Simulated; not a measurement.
**BeH2+ (doublet): one geometry, many settings at distance Be1–H2 = 1.726 Å**

Aim: run BeH2+ (doublet) at one geometry under a spread of methods and options, and see what each costs and gives.

The runs use an electronic-structure code, Gaussian basis; the settings change from run to run.

42 further runs of the same task are left out: 39 that didn't finish, 3 set aside as unsound or not needed. Runs told in other sessions of the task aren't counted.

## (1) The geometry

The geometry derives from a PBE0/def2-TZVP stationary point (not a proven minimum). One bond is set to the value named and the two fragments are kept rigid.

3 atoms, charge 1, spin multiplicity 2.

Atoms are counted from 1 here; the program's logs count them from 0.

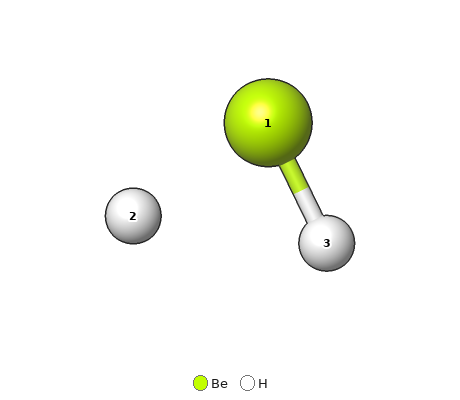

The geometry (beryllium green, hydrogen white); atoms are numbered from 1 in the order of the file.

Geometry (Å):

```xyz
3
BeH2
Be    0.00000   -0.21754    0.01874
H     0.00000    1.09189   -1.10575
H     0.00000    0.85316    0.93819
```

## (2) NEVPT4(SD)(1,2)/def2-SVPD

in.yaml reads:

```yaml
crystal:
  periodic: [false, false, false]
  atoms:
    - {symbol: Be, position_ang: [0.000000, -0.217539, 0.018741]}
    - {symbol: H, position_ang: [0.000000, 1.091889, -1.105749]}
    - {symbol: H, position_ang: [0.000000, 0.853164, 0.938186]}
basis:
  gaussian: {orbitals: def2-SVPD}
total_charge: 1
magnetization: {spin_polarized: false, initial_magnetization: 1}
correlation: {method: fic_nevpt4_sd, electrons: outside_noble_gas, active_space: {window: {electrons: 1, orbitals: 2}}}
```

Run with:

```console
dft run in.yaml --threads 1 --pin off --events-out ev --progress --plain --max-ram 2393MiB
```

Output:

```text
Functional definition: HF
  name "HF"
  cite "Fock, Z. Phys. 61, 126 (1930) doi:10.1007/BF01340294"
  parent pbe
  exchange = exact_x
  correlation = 0
312 factors; integrals over basis functions are off by at most 4.0e-4 eV
mean field evaluation 1: about -416.9359 eV, gradient 5.6e0 eV
mean field evaluation 2: about -416.9557 eV, gradient 5.6e0 eV
mean field evaluation 4: about -417.3617 eV, gradient 1.1e0 eV
mean field evaluation 8: about -417.4126 eV, gradient 2.5e-1 eV
mean field -417.41456979 eV, -15.3397025061 hartree, gradient 1.3e-6 eV, S^2 0.750000; 0 other end points of the search recorded, 0 dependent functions left out
reference -417.41456979 eV, -15.3397025061 hartree; 3, 2 occupied and 25, 26 virtual orbitals, 312 factors
state -417.41456979 eV, -15.3397025061 hartree
state -417.41456979 eV, -15.3397025061 hartree; corrected -418.53878626 eV, -15.3810166994 hartree
WARN: 1 active orbitals are nearly empty or full. The corrections depend on them more than the energy does, and are more stable in an active space without them
Total energy: -418.53878626 eV, -15.3810166994 hartree
```

Wall time 0.24 s (1 thread of Arm Neoverse V1, shared host).

From the report: 2 determinants; active occupations 1.00, 0.00. The report marks this result as in doubt.

## (3) BCCD/STO-3G

in.yaml reads:

```yaml
crystal:
  periodic: [false, false, false]
  atoms:
    - {symbol: Be, position_ang: [0.000000, -0.217539, 0.018741]}
    - {symbol: H, position_ang: [0.000000, 1.091889, -1.105749]}
    - {symbol: H, position_ang: [0.000000, 0.853164, 0.938186]}
basis:
  gaussian: {orbitals: STO-3G}
total_charge: 1
magnetization: {spin_polarized: false, initial_magnetization: 1}
hamiltonian: {xc: {name: PBE}}
correlation: {method: bccd, electrons: outside_noble_gas}
output: {forces: true}
```

Same command.

Output:

```text
Functional definition: PBE
  name "PBE"
  cite "Perdew, Burke & Ernzerhof, Phys. Rev. Lett. 77, 3865 (1996) doi:10.1103/PhysRevLett.77.3865"
  parent pbe
  parameter kappa = 0.804
  parameter beta = 0.06672455060314922
  exchange = pbe_x(kappa = kappa, mu = beta*pi^2/3)
  correlation = pbe_c(beta = beta)
80 factors; integrals over basis functions are off by at most 2.0e-3 eV
mean field evaluation 1: about -414.1528 eV, gradient 7.8e0 eV
mean field evaluation 2: about -414.1033 eV, gradient 7.6e0 eV
mean field evaluation 4: about -414.4921 eV, gradient 1.6e0 eV
mean field evaluation 8: about -414.5276 eV, gradient 2.9e-2 eV
mean field evaluation 16: about -414.5276 eV, gradient 3.1e-6 eV
mean field -414.52764416 eV, -15.2336099458 hartree, gradient 3.1e-6 eV, S^2 0.750000; 0 other end points of the search recorded, 0 dependent functions left out
1 core orbitals not correlated: weight in the atoms' cores, before any rotation towards them, 1.000 or more for the frozen orbitals, at most 0.000 for the correlated occupied ones
reference -412.12432320 eV, -15.1452895299 hartree; 2, 1 occupied and 4, 5 virtual orbitals, 80 factors
second order -0.52141913 eV of doubles, -0.10771778 eV of singles
cycle   1  -0.87296214 eV  change   -2.4e-1 eV  update   5.2e-2
cycle   2  -0.99259360 eV  change   -1.2e-1 eV  update   2.4e-2
cycle   3  -0.99218979 eV  change    4.0e-4 eV  update   7.4e-3
cycle   4  -0.99673404 eV  change   -4.5e-3 eV  update   3.3e-3
cycle   5  -0.99406389 eV  change    2.7e-3 eV  update   1.4e-3
cycle   6  -0.99480686 eV  change   -7.4e-4 eV  update   7.2e-4
cycle   7  -0.99467683 eV  change    1.3e-4 eV  update   3.3e-4
cycle   8  -0.99467278 eV  change    4.0e-6 eV  update   9.8e-5
cycle   9  -0.99468092 eV  change   -8.1e-6 eV  update   4.6e-5
cycle  10  -0.99469205 eV  change   -1.1e-5 eV  update   2.8e-5
cycle  11  -0.99467111 eV  change    2.1e-5 eV  update   1.2e-5
cycle  12  -0.99466622 eV  change    4.9e-6 eV  update   3.9e-6
cycle  13  -0.99466583 eV  change    3.9e-7 eV  update   1.4e-6
the calculation of the forces begins
mean field evaluation 32: about -412.0354 eV, gradient 4.8e0 eV
Total energy: -413.11898903 eV, -15.1818428249 hartree
Atom 0 at     0.000000    -0.217539     0.018741 Å, force     0.000000     1.731884    -0.650748 eV/Å
Atom 1 at     0.000000     1.091889    -1.105749 Å, force     0.000000    -1.178273     0.499241 eV/Å
Atom 2 at     0.000000     0.853164     0.938186 Å, force    -0.000000    -0.553611     0.151507 eV/Å
Dipole moment:    -0.000000    -0.550487    -0.238346 e Å
```

Wall time 0.51 s (1 thread of Arm Neoverse V1, shared host).

From the report: correlation -0.9947 eV; largest double amplitude 0.07.

## (4) CCSDT on ROHF/def2-mTZVP

in.yaml reads:

```yaml
crystal:
  periodic: [false, false, false]
  atoms:
    - {symbol: Be, position_ang: [0.000000, -0.217539, 0.018741]}
    - {symbol: H, position_ang: [0.000000, 1.091889, -1.105749]}
    - {symbol: H, position_ang: [0.000000, 0.853164, 0.938186]}
basis:
  gaussian: {orbitals: def2-mTZVP}
total_charge: 1
magnetization: {spin_polarized: false, initial_magnetization: 1}
correlation: {method: ccsdt, electrons: outside_noble_gas}
scf: {lower_state_search: light}
```

Launched as before.

Output:

```text
Functional definition: HF
  name "HF"
  cite "Fock, Z. Phys. 61, 126 (1930) doi:10.1007/BF01340294"
  parent pbe
  exchange = exact_x
  correlation = 0
341 factors; integrals over basis functions are off by at most 2.5e-7 eV
mean field evaluation 1: about -417.1989 eV, gradient 5.3e0 eV
mean field evaluation 2: about -417.1997 eV, gradient 5.3e0 eV
mean field evaluation 4: about -417.5905 eV, gradient 9.5e-1 eV
mean field evaluation 8: about -417.6391 eV, gradient 2.4e-3 eV
mean field evaluation 16: about -417.6368 eV, gradient 1.5e-1 eV
mean field -417.63905768 eV, -15.3479522838 hartree, gradient 3.9e-6 eV, S^2 0.750000; 0 other end points of the search recorded, 0 dependent functions left out
mean field evaluation 32: about -417.1641 eV, gradient 5.6e0 eV
1 core orbitals not correlated: weight in the atoms' cores, before any rotation towards them, 1.000 or more for the frozen orbitals, at most 0.000 for the correlated occupied ones
reference -417.63905768 eV, -15.3479522838 hartree; 2, 1 occupied and 14, 15 virtual orbitals, 341 factors
second order -0.52173468 eV of doubles, -0.05570432 eV of singles
cycle   1  -0.74579157 eV  change   -1.7e-1 eV  update   4.9e-2
cycle   2  -0.88417722 eV  change   -1.4e-1 eV  update   3.1e-2
cycle   3  -0.91617129 eV  change   -3.2e-2 eV  update   1.6e-2
cycle   4  -0.92547653 eV  change   -9.3e-3 eV  update   6.3e-3
cycle   5  -0.92718886 eV  change   -1.7e-3 eV  update   3.6e-3
cycle   6  -0.92792961 eV  change   -7.4e-4 eV  update   1.9e-3
cycle   7  -0.93019471 eV  change   -2.3e-3 eV  update   9.2e-4
cycle   8  -0.92965200 eV  change    5.4e-4 eV  update   4.4e-4
cycle   9  -0.92988115 eV  change   -2.3e-4 eV  update   2.1e-4
cycle  10  -0.92987838 eV  change    2.8e-6 eV  update   7.3e-5
cycle  11  -0.92988324 eV  change   -4.9e-6 eV  update   2.9e-5
cycle  12  -0.92987940 eV  change    3.8e-6 eV  update   1.1e-5
cycle  13  -0.92988551 eV  change   -6.1e-6 eV  update   5.2e-6
cycle  14  -0.92988708 eV  change   -1.6e-6 eV  update   2.0e-6
cycle  15  -0.92988700 eV  change    8.9e-8 eV  update   7.8e-7
cycle  16  -0.92988699 eV  change    3.5e-9 eV  update   2.9e-7
Total energy: -418.56894467 eV, -15.3821250005 hartree
```

Wall time 0.6 s (1 thread of Arm Neoverse V1, shared host).

From the report: correlation -0.9299 eV; T1 0.066; largest double amplitude 0.06.

## (5) MRCISD+Q(relaxed)(3,8)/6-31++G**

in.yaml reads:

```yaml
crystal:
  periodic: [false, false, false]
  atoms:
    - {symbol: Be, position_ang: [0.000000, -0.217539, 0.018741]}
    - {symbol: H, position_ang: [0.000000, 1.091889, -1.105749]}
    - {symbol: H, position_ang: [0.000000, 0.853164, 0.938186]}
basis:
  gaussian: {orbitals: "6-31++G**"}
total_charge: 1
magnetization: {spin_polarized: false, initial_magnetization: 1}
correlation: {method: fic_mrcisd_q_relaxed, electrons: outside_noble_gas, active_space: {window: {electrons: 3, orbitals: 8}, states: [{multiplicity: 2, weights: [1, 1, 0.5]}, {multiplicity: 4, weights: [1]}]}}
```

Launched as before.

Output:

```text
Functional definition: HF
  name "HF"
  cite "Fock, Z. Phys. 61, 126 (1930) doi:10.1007/BF01340294"
  parent pbe
  exchange = exact_x
  correlation = 0
512 factors; integrals over basis functions are off by at most 2.1e-7 eV
mean field evaluation 1: about -417.3264 eV, gradient 5.9e0 eV
mean field evaluation 2: about -417.3271 eV, gradient 5.9e0 eV
mean field evaluation 4: about -417.7213 eV, gradient 1.0e0 eV
mean field evaluation 8: about -417.7699 eV, gradient 6.2e-3 eV
mean field -417.76987824 eV, -15.3527598508 hartree, gradient 8.4e-7 eV, S^2 0.750000; 0 other end points of the search recorded, 0 dependent functions left out
reference -417.76987824 eV, -15.3527598508 hartree; 3, 2 occupied and 28, 29 virtual orbitals, 512 factors
state -418.77771267 eV, -15.3897970829 hartree
state -415.85265870 eV, -15.2823033321 hartree
state -414.80610648 eV, -15.2438432475 hartree
contracted CI cycle   1: correlation 0.00000000 eV, 0.0000000000 hartree, residual 3.98e0 eV
contracted CI cycle   2: correlation -0.19782829 eV, -0.0072700554 hartree, residual 1.02e0 eV
contracted CI cycle   3: correlation -0.21252831 eV, -0.0078102713 hartree, residual 4.91e-1 eV
contracted CI cycle   4: correlation -0.21793050 eV, -0.0080087982 hartree, residual 2.27e-1 eV
contracted CI cycle   5: correlation -0.21881633 eV, -0.0080413519 hartree, residual 9.60e-2 eV
contracted CI cycle   6: correlation -0.21895796 eV, -0.0080465565 hartree, residual 3.67e-2 eV
contracted CI cycle   7: correlation -0.21897944 eV, -0.0080473459 hartree, residual 1.42e-2 eV
contracted CI cycle   8: correlation -0.21898214 eV, -0.0080474452 hartree, residual 4.89e-3 eV
contracted CI cycle   9: correlation -0.21898260 eV, -0.0080474620 hartree, residual 2.17e-3 eV
contracted CI cycle  10: correlation -0.21898269 eV, -0.0080474653 hartree, residual 1.23e-3 eV
contracted CI cycle  11: correlation -0.21898271 eV, -0.0080474663 hartree, residual 4.71e-4 eV
state -418.77771267 eV, -15.3897970829 hartree; corrected -418.99771814 eV, -15.3978821349 hartree
contracted CI cycle   1: correlation 0.00000000 eV, 0.0000000000 hartree, residual 2.76e0 eV
contracted CI cycle   2: correlation -0.12732011 eV, -0.0046789277 hartree, residual 7.69e-1 eV
contracted CI cycle   3: correlation -0.13928135 eV, -0.0051184952 hartree, residual 3.91e-1 eV
contracted CI cycle   4: correlation -0.14230480 eV, -0.0052296048 hartree, residual 2.31e-1 eV
contracted CI cycle   5: correlation -0.14065141 eV, -0.0051688439 hartree, residual 6.08e-1 eV
contracted CI cycle   6: correlation -0.14327742 eV, -0.0052653479 hartree, residual 2.13e-1 eV
contracted CI cycle   7: correlation -0.14380765 eV, -0.0052848337 hartree, residual 6.94e-2 eV
contracted CI cycle   8: correlation -0.14390126 eV, -0.0052882736 hartree, residual 3.45e-2 eV
contracted CI cycle   9: correlation -0.14392592 eV, -0.0052891800 hartree, residual 1.65e-2 eV
contracted CI cycle  10: correlation -0.14393498 eV, -0.0052895128 hartree, residual 1.40e-2 eV
contracted CI cycle  11: correlation -0.14394160 eV, -0.0052897564 hartree, residual 1.01e-2 eV
contracted CI cycle  12: correlation -0.14394401 eV, -0.0052898446 hartree, residual 6.08e-3 eV
contracted CI cycle  13: correlation -0.14394476 eV, -0.0052898723 hartree, residual 2.98e-3 eV
contracted CI cycle  14: correlation -0.14394481 eV, -0.0052898742 hartree, residual 1.71e-3 eV
contracted CI cycle  15: correlation -0.14394479 eV, -0.0052898735 hartree, residual 2.75e-3 eV
contracted CI cycle  16: correlation -0.14394487 eV, -0.0052898765 hartree, residual 7.95e-4 eV
state -415.85265870 eV, -15.2823033321 hartree; corrected -415.99724528 eV, -15.2876167911 hartree
contracted CI cycle   1: correlation -0.00000000 eV, -0.0000000000 hartree, residual 3.71e0 eV
contracted CI cycle   2: correlation -0.16399025 eV, -0.0060265304 hartree, residual 7.19e-1 eV
contracted CI cycle   3: correlation -0.17169836 eV, -0.0063097982 hartree, residual 3.11e-1 eV
contracted CI cycle   4: correlation -0.17402948 eV, -0.0063954656 hartree, residual 2.01e-1 eV
contracted CI cycle   5: correlation -0.17521339 eV, -0.0064389732 hartree, residual 1.60e-1 eV
contracted CI cycle   6: correlation -0.17332847 eV, -0.0063697037 hartree, residual 5.00e-1 eV
contracted CI cycle   7: correlation -0.17387017 eV, -0.0063896108 hartree, residual 2.41e-1 eV
contracted CI cycle   8: correlation -0.17360446 eV, -0.0063798460 hartree, residual 1.56e-1 eV
contracted CI cycle   9: correlation -0.17391490 eV, -0.0063912546 hartree, residual 8.33e-2 eV
contracted CI cycle  10: correlation -0.17402871 eV, -0.0063954371 hartree, residual 3.46e-2 eV
contracted CI cycle  11: correlation -0.17405600 eV, -0.0063964399 hartree, residual 1.80e-2 eV
contracted CI cycle  12: correlation -0.17406161 eV, -0.0063966462 hartree, residual 8.59e-3 eV
contracted CI cycle  13: correlation -0.17406311 eV, -0.0063967013 hartree, residual 4.34e-3 eV
contracted CI cycle  14: correlation -0.17406349 eV, -0.0063967152 hartree, residual 2.66e-3 eV
contracted CI cycle  15: correlation -0.17406366 eV, -0.0063967214 hartree, residual 1.71e-3 eV
contracted CI cycle  16: correlation -0.17406374 eV, -0.0063967246 hartree, residual 1.31e-3 eV
contracted CI cycle  17: correlation -0.17406379 eV, -0.0063967263 hartree, residual 9.82e-4 eV
contracted CI cycle  18: correlation -0.17406385 eV, -0.0063967286 hartree, residual 5.34e-3 eV
contracted CI cycle  19: correlation -0.17406391 eV, -0.0063967308 hartree, residual 7.91e-3 eV
contracted CI cycle  20: correlation -0.17406384 eV, -0.0063967280 hartree, residual 1.05e-3 eV
contracted CI cycle  21: correlation -0.17406377 eV, -0.0063967257 hartree, residual 1.75e-3 eV
contracted CI cycle  22: correlation -0.17406381 eV, -0.0063967269 hartree, residual 4.91e-4 eV
state -414.80610648 eV, -15.2438432475 hartree; corrected -414.98074796 eV, -15.2502612036 hartree
state -414.45647864 eV, -15.2309946614 hartree
contracted CI cycle   1: correlation 0.00000000 eV, 0.0000000000 hartree, residual 1.67e0 eV
contracted CI cycle   2: correlation -0.05934368 eV, -0.0021808399 hartree, residual 3.61e-1 eV
contracted CI cycle   3: correlation -0.06189219 eV, -0.0022744960 hartree, residual 1.03e-1 eV
contracted CI cycle   4: correlation -0.06209345 eV, -0.0022818923 hartree, residual 3.47e-2 eV
contracted CI cycle   5: correlation -0.06211963 eV, -0.0022828545 hartree, residual 1.37e-2 eV
contracted CI cycle   6: correlation -0.06212344 eV, -0.0022829944 hartree, residual 4.18e-3 eV
contracted CI cycle   7: correlation -0.06212385 eV, -0.0022830095 hartree, residual 1.55e-3 eV
contracted CI cycle   8: correlation -0.06212391 eV, -0.0022830117 hartree, residual 6.30e-4 eV
state -414.45647864 eV, -15.2309946614 hartree; corrected -414.51870656 eV, -15.2332814950 hartree
Total energy: -416.28686970 eV, -15.2982602922 hartree
```

Wall time 7 s (1 thread of Arm Neoverse V1, shared host); peak memory 0.26 GiB.

From the report: 224 determinants; active occupations (of the averaged states) 1.43, 0.98, 0.55, 0.03, 0.01, 0.00, 0.00, 0.00.

## (6) MRCISD+Q(relaxed)(3,2)/STO-3G

in.yaml reads:

```yaml
crystal:
  periodic: [false, false, false]
  atoms:
    - {symbol: Be, position_ang: [0.000000, -0.217539, 0.018741]}
    - {symbol: H, position_ang: [0.000000, 1.091889, -1.105749]}
    - {symbol: H, position_ang: [0.000000, 0.853164, 0.938186]}
basis:
  gaussian: {orbitals: STO-3G}
total_charge: 1
magnetization: {spin_polarized: false, initial_magnetization: 1}
correlation: {method: fic_mrcisd_q_relaxed, electrons: valence, active_space: {window: {electrons: 3, orbitals: 2}}}
accuracy: high
```

The command is unchanged.

Output:

```text
Functional definition: HF
  name "HF"
  cite "Fock, Z. Phys. 61, 126 (1930) doi:10.1007/BF01340294"
  parent pbe
  exchange = exact_x
  correlation = 0
92 factors; integrals over basis functions are off by at most 7.3e-9 eV
mean field evaluation 1: about -411.8196 eV, gradient 5.1e0 eV
mean field evaluation 2: about -411.8174 eV, gradient 5.1e0 eV
mean field evaluation 4: about -412.2717 eV, gradient 8.5e-1 eV
mean field evaluation 8: about -412.2979 eV, gradient 4.4e-3 eV
mean field evaluation 16: about -412.2978 eV, gradient 2.0e-8 eV
mean field -412.29784714 eV, -15.1516664170 hartree, gradient 2.0e-8 eV, S^2 0.750000; 0 other end points of the search recorded, 0 dependent functions left out
reference -412.29784714 eV, -15.1516664170 hartree; 3, 2 occupied and 4, 5 virtual orbitals, 92 factors
state -412.29784714 eV, -15.1516664170 hartree
contracted CI cycle   1: correlation 0.00000000 eV, 0.0000000000 hartree, residual 4.87e0 eV
contracted CI cycle   2: correlation -0.72920015 eV, -0.0267976112 hartree, residual 1.58e0 eV
contracted CI cycle   3: correlation -0.82349648 eV, -0.0302629376 hartree, residual 6.44e-1 eV
contracted CI cycle   4: correlation -0.84065999 eV, -0.0308936847 hartree, residual 4.98e-1 eV
contracted CI cycle   5: correlation -0.84324960 eV, -0.0309888510 hartree, residual 1.61e-1 eV
contracted CI cycle   6: correlation -0.84353426 eV, -0.0309993125 hartree, residual 4.26e-2 eV
contracted CI cycle   7: correlation -0.84356238 eV, -0.0310003457 hartree, residual 1.03e-2 eV
contracted CI cycle   8: correlation -0.84356478 eV, -0.0310004339 hartree, residual 3.93e-3 eV
contracted CI cycle   9: correlation -0.84356497 eV, -0.0310004407 hartree, residual 9.13e-4 eV
contracted CI cycle  10: correlation -0.84356500 eV, -0.0310004419 hartree, residual 6.44e-4 eV
contracted CI cycle  11: correlation -0.84356501 eV, -0.0310004422 hartree, residual 2.90e-4 eV
contracted CI cycle  12: correlation -0.84356501 eV, -0.0310004422 hartree, residual 1.08e-4 eV
contracted CI cycle  13: correlation -0.84356501 eV, -0.0310004422 hartree, residual 3.66e-5 eV
contracted CI cycle  14: correlation -0.84356501 eV, -0.0310004422 hartree, residual 1.77e-5 eV
contracted CI cycle  15: correlation -0.84356501 eV, -0.0310004422 hartree, residual 6.22e-6 eV
contracted CI cycle  16: correlation -0.84356501 eV, -0.0310004422 hartree, residual 1.40e-6 eV
state -412.29784714 eV, -15.1516664170 hartree; corrected -413.17745775 eV, -15.1839915105 hartree
Total energy: -413.17745775 eV, -15.1839915105 hartree
```

Run time: 0.18 s. Hardware: 1 thread of Arm Neoverse V1, shared host.

From the report: 2 determinants; active occupations 2.00, 1.00.

## (7) FCI states/6-31G

in.yaml reads:

```yaml
crystal:
  periodic: [false, false, false]
  atoms:
    - {symbol: Be, position_ang: [0.000000, -0.217539, 0.018741]}
    - {symbol: H, position_ang: [0.000000, 1.091889, -1.105749]}
    - {symbol: H, position_ang: [0.000000, 0.853164, 0.938186]}
basis:
  gaussian: {orbitals: 6-31G}
total_charge: 1
magnetization: {spin_polarized: false, initial_magnetization: 1}
correlation: {active_space: {window: {electrons: 3, orbitals: 12}, states: [{multiplicity: 2, weights: [1, 1, 1, 1]}], fixed_orbitals: true}}
scf: {lower_state_search: light}
```

The command is unchanged.

Output:

```text
Functional definition: HF
  name "HF"
  cite "Fock, Z. Phys. 61, 126 (1930) doi:10.1007/BF01340294"
  parent pbe
  exchange = exact_x
  correlation = 0
291 factors; integrals over basis functions are off by at most 9.0e-8 eV
mean field evaluation 1: about -417.1488 eV, gradient 5.2e0 eV
mean field evaluation 2: about -417.1477 eV, gradient 5.2e0 eV
mean field evaluation 4: about -417.5047 eV, gradient 8.9e-1 eV
mean field evaluation 8: about -417.5427 eV, gradient 3.3e-3 eV
mean field -417.54269387 eV, -15.3444109791 hartree, gradient 5.8e-6 eV, S^2 0.750000; 0 other end points of the search recorded, 0 dependent functions left out
reference -417.54269387 eV, -15.3444109791 hartree; 3, 2 occupied and 10, 11 virtual orbitals, 291 factors
state -418.45268607 eV, -15.3778525756 hartree
state -415.53132535 eV, -15.2704945494 hartree
state -414.40771100 eV, -15.2292024835 hartree
state -413.45361247 eV, -15.1941400093 hartree
Total energy: -415.46133372 eV, -15.2679224044 hartree
```

Run time: 0.12 s. Hardware: 1 thread of Arm Neoverse V1, shared host.

[end of part 1 of 2]
